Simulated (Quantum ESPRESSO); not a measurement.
# Atomic motion in the optical modes of PtS₂

PtS₂ (space group P3̄m1, No. 164), with a = 3.559 Å and c = 4.548 Å. Drawn are three of the zone-centre modes. The arrows give direction and relative size of each atom's displacement. Modes computed with LDA in Quantum ESPRESSO by linear response, at the computed lattice constants.

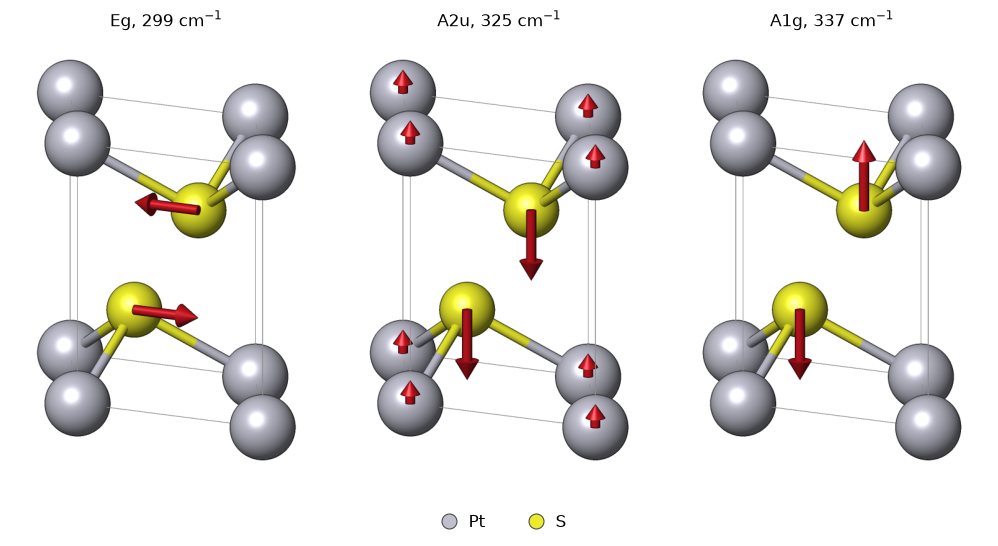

- The Eg mode at 299 cm⁻¹ is twofold, so the motion can also point elsewhere; in it the Pt atom stays at rest and the S atoms move.
- The A2u mode at 325 cm⁻¹: S has 75 % of the kinetic energy.
- The A1g mode at 337 cm⁻¹: only S atoms move.

Wall times in the study that this comes from, which may hold more runs than are used here (LDA, PtS2, 3 atoms, k-mesh 12×12×8, cutoff 84 Ry), all on 8 MPI ranks of Arm Neoverse V1, shared host:

| program | run | wall time |
| --- | --- | --- |
| Quantum ESPRESSO's pw.x | SCF | 33 s |
| Quantum ESPRESSO's ph.x | phonons by linear response | 14 min |

Each time is that of one step. Some steps read the files of earlier runs, which need not all be listed here.

[This study's Quantum ESPRESSO runs used version 7.5.]
